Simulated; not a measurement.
Single-point calculation of LaIn3 (charge −0.2)

- system: LaIn3 (Pm-3m, 4 atoms in the cell, total charge −0.2)
- method: DFT PBE, scalar-relativistic, plane waves, PAW, no spin polarisation

The structure derives from a Materials Project entry.

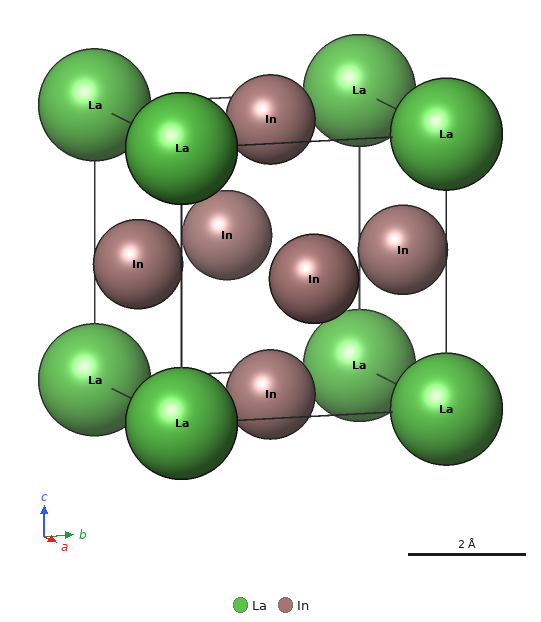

*The input geometry (spheres-only view of the cell of the calculation, seen slightly off an axis).*

Input file
```yaml
crystal:
  lattice:
    - [4.77405039, 0.0, 0.0]
    - [0.0, 4.77405039, 0.0]
    - [0.0, 0.0, 4.77405039]
  atoms:
    - { symbol: La, position: [0.0, 0.0, 0.0] }
    - { symbol: In, position: [0.5, 0.0, 0.5] }
    - { symbol: In, position: [0.0, 0.5, 0.5] }
    - { symbol: In, position: [0.5, 0.5, 0.0] }
total_charge: -0.2
basis:
  ecutwfc: 420
  fft_grid_basis: typed
kpoints:
  mp_grid: { grid: [8, 8, 8] }
hamiltonian:
  xc: pbe
  pseudopotentials: { kind: paw }
scf:
  occupations: { method: gaussian, width: 0.05 }
output:
  forces: true
  stress: true
  eigenvalues: true
  bader: true
  write_density: true
  volumetric_format: npy
```

Run on 1 thread of Arm Neoverse N1, 98 GiB of memory available, shared host.

Launched with:
```bash
dft run input.yaml --threads 1 --pin off --max-ram 2560MiB --backend cpu --events-out ev --progress --plain --runs-dir out
```

Log
```
Engine: dft, aarch64-unknown-linux-gnu
Pseudopotentials: kind: paw
Pseudopotential: La, paw, valence charge 11, recommended cutoff 420 eV (normal), La.paw
Pseudopotential: In, paw, valence charge 13, recommended cutoff 420 eV (normal), In.paw
Functional definition: PBE
  parameter kappa = 0.804
  parameter beta = 0.06672455060314922
  exchange = pbe_x(kappa = kappa, mu = beta*pi^2/3)
  correlation = pbe_c(beta = beta)
Crystal: 4 atoms, lattice volume = 108.808 Å³
Basis set: ecut = 420 eV, 2103 PW (Γ), exchange–correlation on 64×64×64 points (8 copies of the dense FFT grid, shifted against one another)
Bands: 31, of which v1, the nominal top of the filled ones, is band 25 counted from 1 (24 counted from 0)
Symmetry: 48 space group operations
Space group: Pm-3m (ITA 221), of the structure as read, at distance tolerance 4.8e-5 Å
k-points: 35 of 512
Non-local potential: La, projectors of the file, l = 0: 3, l = 1: 2, l = 2: 2, l = 3: 3
Non-local potential: In, projectors of the file, l = 0: 2, l = 1: 2, l = 2: 2, l = 3: 2
PAW form: soft (Blöchl's): semilocal exchange-correlation on the pseudo side does not see the compensation charge
PAW one-centre angular grid: La, 590 points (default); XC on 64 Gauss nodes
PAW one-centre angular grid: In, 590 points (default); XC on 64 Gauss nodes
Initial density: superposition of atomic densities (neutral atoms scaled as one to the charged cell's electrons: chi_scale 0, normalization atom), corrected by the library's trained network
Initial wavefunctions: pseudopotential atomic-orbital guess
Functional: x = pbe(κ = 0.804, μ = 0.2195149727645171), c = pbe(β = 0.06672455060314922)
SCF iter   1: F=—  HF=-23043.413373 eV  |F-HF|=—  |Δ(HF+E_count)|=         —  Δρ=9.02e-3  dr2=1.11e-1  ethr=1.77e-3  ⟨swp⟩=6.2  Hψ=4719  notcnv=0
preconditioner: auto → Resta (q_TF=auto, 2.398 Å⁻¹)  ε∞=4.5  [insulator: Δε(μ)=0.122 eV  Ē_g=13.141 eV  σ=0.050 eV  W_gap=0.92  n_scr=26 (ndim 8)  ℏωp=24.7 eV  f_vac=0.000  D(μ)=0.70/eV (n_scr^D=0)  ε∞_Penn≈4.5]
SCF iter   2: F=—  HF=-23043.372690 eV  |F-HF|=—  |Δ(HF+E_count)|=   4.07e-2  Δρ=2.70e-3  dr2=1.33e-2  ethr=2.21e-4  ⟨swp⟩=2.9  Hψ=2324  notcnv=0  defer=48
SCF iter   3: F=—  HF=-23043.368013 eV  |F-HF|=—  |Δ(HF+E_count)|=   4.68e-3  Δρ=9.24e-4  dr2=1.23e-3  ethr=2.65e-5  ⟨swp⟩=2.1  Hψ=1990  notcnv=0  defer=48
SCF iter   4: F=—  HF=-23043.367666 eV  |F-HF|=—  |Δ(HF+E_count)|=   3.47e-4  Δρ=1.52e-4  dr2=3.44e-5  ethr=2.46e-6  ⟨swp⟩=2.5  Hψ=1902  notcnv=0  defer=48
SCF iter   5: F=—  HF=-23043.367705 eV  |F-HF|=—  |Δ(HF+E_count)|=   3.86e-5  Δρ=5.12e-5  dr2=2.86e-6  ethr=6.85e-8  ⟨swp⟩=2.0  Hψ=1891  notcnv=0  defer=48
SCF iter   6: F=-23043.367706 eV  HF=-23043.367706 eV  |F-HF|=9.45e-9  |Δ(HF+E_count)|=   5.45e-7  Δρ=9.03e-6  dr2=7.67e-8  ethr=1.99e-10  ⟨swp⟩=8.2  Hψ=5779  notcnv=0
SCF 1 converged in 6 iterations: F = -23043.367706 eV  dr2 = 7.67e-8
  greatest PAW one-centre occupation: 0.981 electrons in one spin orbital (limit 2), on the In atom at site 1 (counted from 0), in its partial waves of l = 2
```

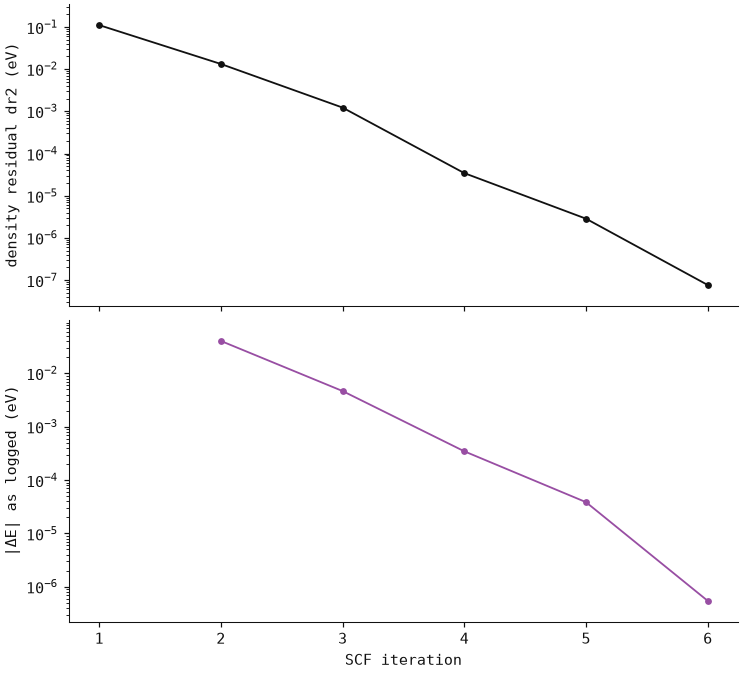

*Convergence of the self-consistent field: density residual dr2 and size of the energy change against the SCF iteration.*

The residual falls at every step.

```
SCF converged after 6 iterations
Free energy (F): -23043.367706 eV
Harris-Foulkes:  -23043.367706 eV  (|F-HF|=9.45e-9)
Internal energy: -23043.366980 eV  (E = F + TS)
E sigma→0 (E₀):  -23043.367343 eV
Entropy (-TS):   -0.000726 eV (-0.181 meV/atom)
Fermi energy:    11.207333 eV
--- Per-component energies (eV) ---
  E_band       = -73.773524
  E_kinetic    = 922.271236
  E_local      = -3550.539815  (includes V_loc(G=0)·N_el)
  E_nonlocal   = 1193.396497
  E_hartree    = 1388.459590
  E_xc         = -789.769627
  E_vxc        = -451.106411  (∫ρ·V_xc dr)
  E_paw        = -17875.418060  (= ΣΔE_a)
  E_vpaw       = -964.720909  (= ΣTr[D̂ρ^β])
  E_aug_tail   = 0.000076  (compensation charges beyond the density's cutoff)
  E_ewald      = -4331.766877
  E_smearing   = -0.000726  (= −TS)
  E_closure    = 0.000000  (closes the sum)
  E_deformation_potential = -3.557766  (in the stress; not in F)
  Σ components = -23043.367706   (vs F -23043.367706, Δ=0.00e0)
--- Forces (eV/Å), atoms counted from 1 ---
  atom   1  La    -0.00000000     0.00000000     0.00000000
  atom   2  In     0.00000000    -0.00000000     0.00000000
  atom   3  In     0.00000000     0.00000000     0.00000000
  atom   4  In    -0.00000000    -0.00000000    -0.00000000
  max |Σ_I F_I| component: 3.64e-29 eV/Å
--- Stress (GPa, compression-positive) ---
       -0.297720       0.000000       0.000000
       -0.000000      -0.297720       0.000000
        0.000000       0.000000      -0.297720
  P = ⅓ Tr σ = -0.2977 GPa (-2.977 kbar)
--- Band table (eV; the first three rows and the last of 35) ---
  k-point 0: bands = ["-21.4393", "-5.2028", "-5.2028", "-5.2028", "-3.4604", "-3.4604", "-3.4604", "-3.4528", "-3.3073", "-3.3073", "-3.2121", "-3.2121", "-3.2121", "-3.1420", "-3.1420", "-3.0101", "-2.9972", "-2.9972", "-2.9972", "2.6663", "8.0953", "8.0953", "10.0572", "10.0572", "10.0572", "12.6658", "12.6658", "12.6658", "13.2080", "13.3161", "13.3161"]
  k-point 1: bands = ["-21.4387", "-5.2329", "-5.2117", "-5.2117", "-3.4569", "-3.4413", "-3.4413", "-3.4367", "-3.3001", "-3.2964", "-3.2156", "-3.2003", "-3.2003", "-3.1489", "-3.1417", "-3.0186", "-3.0151", "-3.0151", "-2.9972", "2.7985", "7.5990", "8.1825", "10.0290", "10.0290", "10.4078", "12.3449", "12.4713", "12.4713", "13.2019", "13.2878", "13.2878"]
  k-point 2: bands = ["-21.4371", "-5.3030", "-5.2327", "-5.2327", "-3.4478", "-3.3943", "-3.3886", "-3.3886", "-3.2829", "-3.2664", "-3.2245", "-3.1717", "-3.1717", "-3.1706", "-3.1415", "-3.0652", "-3.0652", "-3.0422", "-2.9972", "3.1814", "6.6245", "8.4421", "9.9309", "9.9309", "11.1264", "11.4970", "12.2742", "12.2742", "13.1912", "13.2810", "13.2810"]
  k-point 34: bands = ["-21.4286", "-5.2887", "-5.2887", "-5.2887", "-3.3618", "-3.3618", "-3.3618", "-3.3517", "-3.3085", "-3.3085", "-3.3085", "-3.1886", "-3.1886", "-3.1886", "-3.1706", "-3.1706", "-3.0182", "-3.0182", "-3.0182", "6.2054", "6.2054", "6.2054", "7.8351", "9.7896", "9.7896", "9.7896", "13.1405", "13.1405", "13.1405", "13.2098", "13.2098"]
--- Bader charges: 4 sites ---
  site symbol  charge [e]  shift [e]
     0     La      1.0620     0.0000
     1     In     -0.4207     0.0000
     2     In     -0.4207     0.0000
     3     In     -0.4207     0.0000
  estimated error of the sums over rays = 3.0e-4 e
```

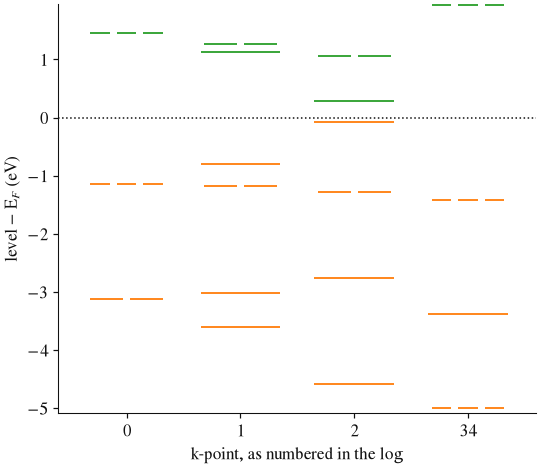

*Kohn–Sham levels near the Fermi level (dotted) at the few k-points that the log prints; levels within 0.02 eV of each other stand side by side.*

The system is metallic on the full mesh.

Key numbers

| quantity | value |
| --- | --- |
| outcome | converged |
| space group (tolerance 0.01 Å) | Pm-3m (221) |
| electrons treated | 50.200 |
| free energy | −23043.3677 eV |
| Fermi energy | 11.207 eV |
| gap on the k-point mesh | none (metallic) |
| pressure | −0.30 GPa |
| largest force (length of the vector) | under 0.001 eV/Å |
| wall time | 30 s |
| peak memory | 0.41 GiB |
